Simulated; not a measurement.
# Relaxation around Tl on the Sr site in SrO

Tl on the Sr site in SrO, a crystal with space group Fm3̄m: charge state +1, in a supercell of 54 atoms. The atoms were relaxed with r²SCAN.

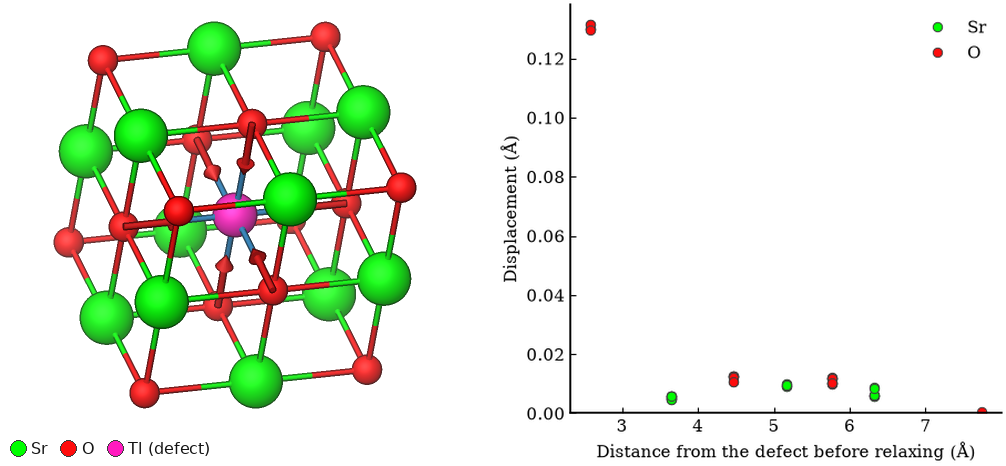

Left: the surroundings of the defect before relaxing, with arrows 11 times as long as the displacements. Right: how far each other atom moves.

The nearest neighbours of the Tl atom are six O. Their distance from it shrinks from 2.58 to 2.45 Å on average. The largest displacement of another atom is 0.13 Å; beyond 5.5 Å, half the shortest distance between a defect and its periodic image, no atom moves by more than 0.02 Å.

Cost of the run (relaxation of atoms, r2SCAN, Sr26TlO27, 54 atoms, charge +1, k-mesh 1×1×1, cutoff 500 eV): 2 min of wall time on 4 threads of Arm Neoverse V2, shared host.
